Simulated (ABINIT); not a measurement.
Effective mass calculation of MgI2 (part 1 of 2)

The run: effective mass calculation of MgI2 (3 atoms in the cell). Method and program: Kohn-Sham DFT of a periodic cell, LDA, PseudoDojo NC SR LDA v0.4.1 standard, no spin polarisation (ABINIT 10.8.3).

The structure derives from an entry of the Crystallography Open Database.

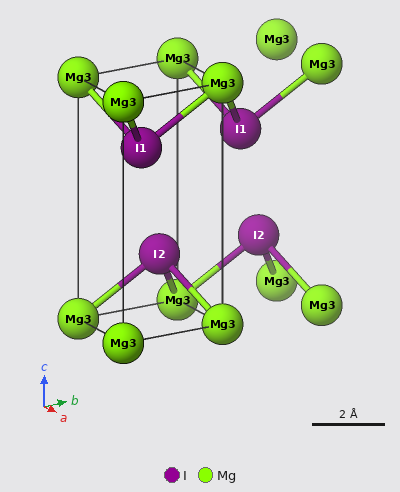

**Figure 1.** The structure as given in the input (ball-and-stick view of the cell of the calculation, repeated 1 × 2 × 1, seen slightly off an axis; atoms are numbered from 1 in the order of the input). An atom can appear more than once, as a periodic image.

Input file
```
# Datasets
ndtset 3

# Pseudopotentials
pp_dirpath "./"
pseudos "I.upf, Mg.upf"

# Structure
acell 3*1.0
rprim
     7.8234661560     0.0000000000     0.0000000000
    -3.9117330780     6.7753204368     0.0000000000
     0.0000000000     0.0000000000    13.0013157374
ntypat 2
znucl 53 12
natom 3
typat 1 1 2
xred
            2/3            1/3            3/4
            1/3            2/3            1/4
            0.0            0.0            0.0

# Plane-wave basis
ecut 40.0

# Exchange and correlation
ixc 7

# Bands and occupations
occopt 1

# SCF cycle
nstep 80
diemac 6.0

# Output
iomode 3
prteig 0
prtebands 0

# Dataset 1: ground state
kptopt1 1
ngkpt1 6 6 3
nshiftk1 1
shiftk1 0.0 0.0 0.0
nband1 12
tolvrs1 1.0e-14
prtden1 1
prtwf1 0

# Datasets 2 and 3: the band edges
kptopt2 0
nkpt2 2
kpt2
  0.0 0.0 0.0
  1/2 0.0 1/3
istwfk2 2*1
nband2 18
getden2 1
kptopt3 0
nkpt3 2
kpt3
  0.0 0.0 0.0
  1/2 0.0 1/3
istwfk3 2*1
nband3 18
getden3 1

# Dataset 2: bands at fixed density
iscf2 -2
nbdbuf2 2
tolwfr2 1.0e-20
nstep2 200

# Dataset 3: effective masses
iscf3 -3
getwfk3 2
rfelfd3 2
rfdir3 1 1 1
nqpt3 1
qpt3 0.0 0.0 0.0
tolwfr3 1.0e-20
nbdbuf3 2
nstep3 200
efmas3 1
efmas_bands3 11 12 13 13
efmas_calc_dirs3 1
efmas_n_dirs3 5
efmas_dirs3
  1 0 0
  0 1 0
  0 0 1
  1 1 0
  1 1 1
efmas_ntheta3 60
prtwf3 0
prtden3 0
prtpot3 0
```

Hardware: 1 thread of Intel Xeon (Granite Rapids), 176 GiB of memory available, shared host.

Launched with:
```bash
abinit run.abi > log 2>&1
```

What the program printed
```
.Version 10.8.3 of ABINIT
 DATASET    1 : space group P-3 m 1 (#164); Bravais hP (primitive hexag.)
================================================================================
 Values of the parameters that define the memory need for DATASET  1.
     intxc =       0    ionmov =       0      iscf =       7    lmnmax =       6
     lnmax =       6     mgfft =      80  mpssoang =       3    mqgrid =    3702
     natom =       3  nloc_mem =       1    nspden =       1   nspinor =       1
    nsppol =       1      nsym =      12    n1xccc =    2501    ntypat =       2
    occopt =       1   xclevel =       1
       mpw =        8340          nfft =      184320          nkpt =          17
================================================================================
================================================================================

 DATASET    2 : space group P-3 m 1 (#164); Bravais hP (primitive hexag.)
================================================================================
 Values of the parameters that define the memory need for DATASET  2.
     intxc =       0    ionmov =       0      iscf =      -2    lmnmax =       6
     lnmax =       6     mgfft =      80  mpssoang =       3    mqgrid =    3702
     natom =       3  nloc_mem =       1    nspden =       1   nspinor =       1
    nsppol =       1      nsym =      12    n1xccc =    2501    ntypat =       2
    occopt =       1   xclevel =       1
       mpw =        8324          nfft =      184320          nkpt =           2
================================================================================
================================================================================

 DATASET    3 : space group P-3 m 1 (#164); Bravais hP (primitive hexag.)
================================================================================
 Values of the parameters that define the memory need for DATASET  3 (RF).
     intxc =       0      iscf =      -3    lmnmax =      18     lnmax =       6
     mgfft =      80  mpssoang =       3    mqgrid =    3702     natom =       3
  nloc_mem =       1    nspden =       1   nspinor =       1    nsppol =       1
      nsym =      12    n1xccc =    2501    ntypat =       2    occopt =       1
   xclevel =       1
      nfft =      184320          nkpt =           2
================================================================================
================================================================================

--------------------------------------------------------------------------------
------------- Echo of variables that govern the present computation ------------
--------------------------------------------------------------------------------
 -outvars: echo values of preprocessed input variables --------
            acell      1.0000000000E+00  1.0000000000E+00  1.0000000000E+00 Bohr
              amu      1.26904470E+02  2.43050000E+01
           diemac      6.00000000E+00
             ecut      4.00000000E+01 Hartree
           getden1          0
           getden2          1
           getden3          1
           getwfk1          0
           getwfk2          0
           getwfk3          2
             iscf1          7
             iscf2         -2
             iscf3         -3
              ixc           7
           jdtset        1    2    3
           kptopt1          1
           kptopt2          0
           kptopt3          0
         kptrlatt        6    0    0      0    6    0      0    0    3
          kptrlen1     3.90039472E+01
          kptrlen2     3.00000000E+01
          kptrlen3     3.00000000E+01
            natom           3
            nband1         12
            nband2         18
            nband3         18
           nbdbuf1          0
           nbdbuf2          2
           nbdbuf3          2
           ndtset           3
            ngfft          48      48      80
             nkpt1         17
             nkpt2          2
             nkpt3          2
             nqpt1          0
             nqpt2          0
             nqpt3          1
            nstep1         80
            nstep2        200
            nstep3        200
             nsym          12
           ntypat           2
        optdriver1          0
        optdriver2          0
        optdriver3          1
           prtden1          1
           prtden2          1
           prtden3          0
        prtebands           0
           prteig           0
            prtwf1          0
            prtwf2          1
            prtwf3          0
           rfelfd1          0
           rfelfd2          0
           rfelfd3          2
            rprim      7.8234661560E+00  0.0000000000E+00  0.0000000000E+00
                      -3.9117330780E+00  6.7753204368E+00  0.0000000000E+00
                       0.0000000000E+00  0.0000000000E+00  1.3001315737E+01
           shiftk1     0.00000000E+00  0.00000000E+00  0.00000000E+00
           shiftk2     5.00000000E-01  5.00000000E-01  5.00000000E-01
           shiftk3     5.00000000E-01  5.00000000E-01  5.00000000E-01
          spgroup         164
           tolvrs1     1.00000000E-14
           tolvrs2     0.00000000E+00
           tolvrs3     0.00000000E+00
           tolwfr1     0.00000000E+00
           tolwfr2     1.00000000E-20
           tolwfr3     1.00000000E-20
            typat      1  1  2
           useylm1          0
           useylm2          0
           useylm3          1
           xangst      2.0699999986E+00  1.1951150564E+00  5.1599999965E+00
                       6.9142978109E-18  2.3902301129E+00  1.7199999988E+00
                       0.0000000000E+00  0.0000000000E+00  0.0000000000E+00
            xcart      3.9117330780E+00  2.2584401456E+00  9.7509868031E+00
                       1.3066129216E-17  4.5168802912E+00  3.2503289343E+00
                       0.0000000000E+00  0.0000000000E+00  0.0000000000E+00
             xred      6.6666666667E-01  3.3333333333E-01  7.5000000000E-01
                       3.3333333333E-01  6.6666666667E-01  2.5000000000E-01
                       0.0000000000E+00  0.0000000000E+00  0.0000000000E+00
            znucl       53.00000   12.00000

================================================================================

 chkinp: Checking input parameters for consistency, jdtset=   1.

 chkinp: Checking input parameters for consistency, jdtset=   2.

 chkinp: Checking input parameters for consistency, jdtset=   3.

================================================================================
== DATASET  1 ==================================================================

--- !DatasetInfo
iteration_state: {dtset: 1, }
dimensions: {natom: 3, nkpt: 17, mband: 12, nsppol: 1, nspinor: 1, nspden: 1, mpw: 8340, }
cutoff_energies: {ecut:  40.0, pawecutdg:  -1.0, }
electrons: {nelect:   2.40000000E+01, charge:   0.00000000E+00, occopt:   1.00000000E+00, tsmear:   1.00000000E-02, }
meta: {optdriver: 0, ionmov: 0, optcell: 0, iscf: 7, paral_kgb: 0, }
...

 Exchange-correlation functional for the present dataset will be:
  LDA: Perdew-Wang 92 LSD fit to Ceperley-Alder data - ixc=7
  J.P.Perdew and Y.Wang, PRB 45, 13244 (1992)

 Real(R)+Recip(G) space primitive vectors, cartesian coordinates (Bohr,Bohr^-1):
 R(1)=  7.8234662  0.0000000  0.0000000  G(1)=  0.1278206  0.0737972  0.0000000
 R(2)= -3.9117331  6.7753204  0.0000000  G(2)=  0.0000000  0.1475945  0.0000000
 R(3)=  0.0000000  0.0000000 13.0013157  G(3)=  0.0000000  0.0000000  0.0769153
 Unit cell volume ucvol=  6.8915411E+02 bohr^3
 Angles (23,13,12)=  9.00000000E+01  9.00000000E+01  1.20000000E+02 degrees

 getcut: wavevector=  0.0000  0.0000  0.0000  ngfft=  48  48  80
         ecut(hartree)=     40.000   => boxcut(ratio)=   2.15500

--- Pseudopotential description ------------------------------------------------
- pspini: atom type   1  psp file is ./I.upf
  53.00000   7.00000  180309                  znucl, zion, pspdat
12 -1012 2 -1 1182                            pspcod,pspxc,lmax,lloc,mmax
     nproj     2     2     2

- pspini: atom type   2  psp file is ./Mg.upf
  12.00000  10.00000  180309                  znucl, zion, pspdat
12 -1012 1 -1 1510                            pspcod,pspxc,lmax,lloc,mmax
     nproj     2     2     0

   1.04662622E+03                                ecore*ucvol(ha*bohr**3)
--------------------------------------------------------------------------------

================================================================================

--- !BeginCycle
iteration_state: {dtset: 1, }
solver: {iscf: 7, nstep: 80, nline: 4, wfoptalg: 0, }
tolerances: {tolvrs: 1.00E-14, }
...

     iter   Etot(hartree)      deltaE(h)  residm     vres2
 ETOT  1  -85.337824513764    -8.534E+01 9.776E-01 1.223E+02
 ETOT  2  -85.425347002439    -8.752E-02 1.206E-03 1.025E+01
 ETOT  3  -85.425848630662    -5.016E-04 7.277E-06 4.370E-01
 ETOT  4  -85.425864495814    -1.587E-05 3.371E-07 1.156E-02
 ETOT  5  -85.425865017868    -5.221E-07 1.195E-08 1.718E-04
 ETOT  6  -85.425865025938    -8.070E-09 4.213E-11 1.053E-05
 ETOT  7  -85.425865026587    -6.492E-10 1.352E-11 3.025E-07
 ETOT  8  -85.425865026643    -5.561E-11 1.445E-12 2.102E-08
 ETOT  9  -85.425865026647    -4.420E-12 5.221E-14 6.839E-10
 ETOT 10  -85.425865026644     3.382E-12 1.949E-16 1.325E-11
 ETOT 11  -85.425865026652    -8.271E-12 1.747E-18 1.059E-12
 ETOT 12  -85.425865026645     6.807E-12 2.217E-19 6.651E-15

 At SCF step   12       vres2   =  6.65E-15 < tolvrs=  1.00E-14 =>converged.

 Cartesian components of stress tensor (hartree/bohr^3)
  sigma(1 1)=  6.13396777E-05  sigma(3 2)=  0.00000000E+00
  sigma(2 2)=  6.13396777E-05  sigma(3 1)=  0.00000000E+00
  sigma(3 3)=  8.07661384E-05  sigma(2 1)=  0.00000000E+00

--- !ResultsGS
iteration_state: {dtset: 1, }
comment   : Summary of ground state results
lattice_vectors:
- [  7.8234662,   0.0000000,   0.0000000, ]
- [ -3.9117331,   6.7753204,   0.0000000, ]
- [  0.0000000,   0.0000000,  13.0013157, ]
lattice_lengths: [   7.82347,    7.82347,   13.00132, ]
lattice_angles: [ 90.000,  90.000, 120.000, ] # degrees, (23, 13, 12)
lattice_volume:   6.8915411E+02
convergence: {deltae:  6.807E-12, res2:  6.651E-15, residm:  2.217E-19, diffor: null, }
etotal    :  -8.54258650E+01
entropy   :   0.00000000E+00
fermie    :   5.07228269E-02
cartesian_stress_tensor: # hartree/bohr^3
- [  6.13396777E-05,   0.00000000E+00,   0.00000000E+00, ]
- [  0.00000000E+00,   6.13396777E-05,   0.00000000E+00, ]
- [  0.00000000E+00,   0.00000000E+00,   8.07661384E-05, ]
pressure_GPa:  -1.9952E+00
xred      :
- [  6.6667E-01,   3.3333E-01,   7.5000E-01,  I]
- [  3.3333E-01,   6.6667E-01,   2.5000E-01,  I]
- [  0.0000E+00,   0.0000E+00,   0.0000E+00, Mg]
cartesian_forces: # hartree/bohr
- [ -1.72087740E-29,   9.93549031E-30,   7.16785246E-03, ]
- [  1.72087740E-29,  -9.93549031E-30,  -7.16785246E-03, ]
- [ -0.00000000E+00,  -0.00000000E+00,  -2.89120579E-19, ]
force_length_stats: {min:   2.89120579E-19, max:   7.16785246E-03, mean:   4.77856830E-03, }
...

 Integrated electronic density in atomic spheres:
 ------------------------------------------------
 Atom  Sphere_radius  Integrated_density
    1        2.00000          2.89761311
    2        2.00000          2.89761311
    3        2.00000          8.23674130
================================================================================

 ----iterations are completed or convergence reached----

 Mean square residual over all n,k,spin=   62.281E-21; max=  22.168E-20
 reduced coordinates (array xred) for    3 atoms
       0.666666666667      0.333333333333      0.750000000000
       0.333333333333      0.666666666667      0.250000000000
       0.000000000000      0.000000000000      0.000000000000
 rms dE/dt=  4.3931E-02; max dE/dt=  9.3192E-02; dE/dt below (all hartree)
    1       0.000000000000     -0.000000000000     -0.093191512958
    2      -0.000000000000      0.000000000000      0.093191512958
    3       0.000000000000      0.000000000000      0.000000000000

 cartesian coordinates (angstrom) at end:
    1      2.06999999860874     1.19511505642919     5.15999999648936
    2      0.00000000000000     2.39023011285839     1.71999999882978
    3      0.00000000000000     0.00000000000000     0.00000000000000

 cartesian forces (hartree/bohr) at end:
    1     -0.00000000000000     0.00000000000000     0.00716785245745
    2      0.00000000000000    -0.00000000000000    -0.00716785245745
    3     -0.00000000000000    -0.00000000000000    -0.00000000000000
 frms,max,avg= 3.3789581E-03 7.1678525E-03   0.000E+00  0.000E+00  0.000E+00 h/b

 cartesian forces (eV/Angstrom) at end:
    1     -0.00000000000000     0.00000000000000     0.36858579297718
    2      0.00000000000000    -0.00000000000000    -0.36858579297718
    3     -0.00000000000000    -0.00000000000000    -0.00000000000000
 frms,max,avg= 1.7375301E-01 3.6858579E-01   0.000E+00  0.000E+00  0.000E+00 e/A
 length scales=  1.000000000000  1.000000000000  1.000000000000 bohr
              =  0.529177210544  0.529177210544  0.529177210544 angstroms
 Fermi (or HOMO) energy (hartree) =   0.05072   Average Vxc (hartree)=  -0.31923
 Eigenvalues (hartree) for nkpt=  17  k points:
 kpt#   1, nband= 12, wtk=  0.00926, kpt=  0.0000  0.0000  0.0000 (reduced coord)
  -2.69129   -1.49339   -1.49339   -1.49322   -0.39501   -0.37030   -0.08310    0.03738
   0.03738    0.04994    0.05072    0.05072
 prteigrs : prtvol=0 or 1, do not print more k-points.

--- !EnergyTerms
iteration_state     : {dtset: 1, }
comment             : Components of total free energy in Hartree
kinetic             :  4.00775597140876E+01
hartree             :  3.07447908637584E+01
xc                  : -1.56492383214674E+01
Ewald energy        : -4.11460405788876E+01
psp_core            :  1.51871141466310E+00
local_psp           : -8.68630656923571E+01
non_local_psp       : -1.41085824264421E+01
total_energy        : -8.54258650266451E+01
total_energy_eV     : -2.32455620863708E+03
band_energy         : -1.59315087653084E+01
...

 Cartesian components of stress tensor (hartree/bohr^3)
  sigma(1 1)=  6.13396777E-05  sigma(3 2)=  0.00000000E+00
  sigma(2 2)=  6.13396777E-05  sigma(3 1)=  0.00000000E+00
  sigma(3 3)=  8.07661384E-05  sigma(2 1)=  0.00000000E+00

-Cartesian components of stress tensor (GPa)         [Pressure= -1.9952E+00 GPa]
- sigma(1 1)=  1.80467562E+00  sigma(3 2)=  0.00000000E+00
- sigma(2 2)=  1.80467562E+00  sigma(3 1)=  0.00000000E+00
- sigma(3 3)=  2.37622183E+00  sigma(2 1)=  0.00000000E+00

================================================================================
== DATASET  2 ==================================================================

--- !DatasetInfo
iteration_state: {dtset: 2, }
dimensions: {natom: 3, nkpt: 2, mband: 18, nsppol: 1, nspinor: 1, nspden: 1, mpw: 8324, }
cutoff_energies: {ecut:  40.0, pawecutdg:  -1.0, }
electrons: {nelect:   2.40000000E+01, charge:   0.00000000E+00, occopt:   1.00000000E+00, tsmear:   1.00000000E-02, }
meta: {optdriver: 0, ionmov: 0, optcell: 0, iscf: -2, paral_kgb: 0, }
...

 mkfilename : getden/=0, take file _DEN from output of DATASET   1.

 Exchange-correlation functional for the present dataset will be:
  LDA: Perdew-Wang 92 LSD fit to Ceperley-Alder data - ixc=7
  J.P.Perdew and Y.Wang, PRB 45, 13244 (1992)

 Real(R)+Recip(G) space primitive vectors, cartesian coordinates (Bohr,Bohr^-1):
 R(1)=  7.8234662  0.0000000  0.0000000  G(1)=  0.1278206  0.0737972  0.0000000
 R(2)= -3.9117331  6.7753204  0.0000000  G(2)=  0.0000000  0.1475945  0.0000000
 R(3)=  0.0000000  0.0000000 13.0013157  G(3)=  0.0000000  0.0000000  0.0769153
 Unit cell volume ucvol=  6.8915411E+02 bohr^3
 Angles (23,13,12)=  9.00000000E+01  9.00000000E+01  1.20000000E+02 degrees

 getcut: wavevector=  0.0000  0.0000  0.0000  ngfft=  48  48  80
         ecut(hartree)=     40.000   => boxcut(ratio)=   2.15500
```

The ABINIT run behind this (3 atoms in its input) took 62 s on one thread of Intel Xeon 6975P-C (Granite Rapids). The machine was shared with other jobs, which can slow a run.
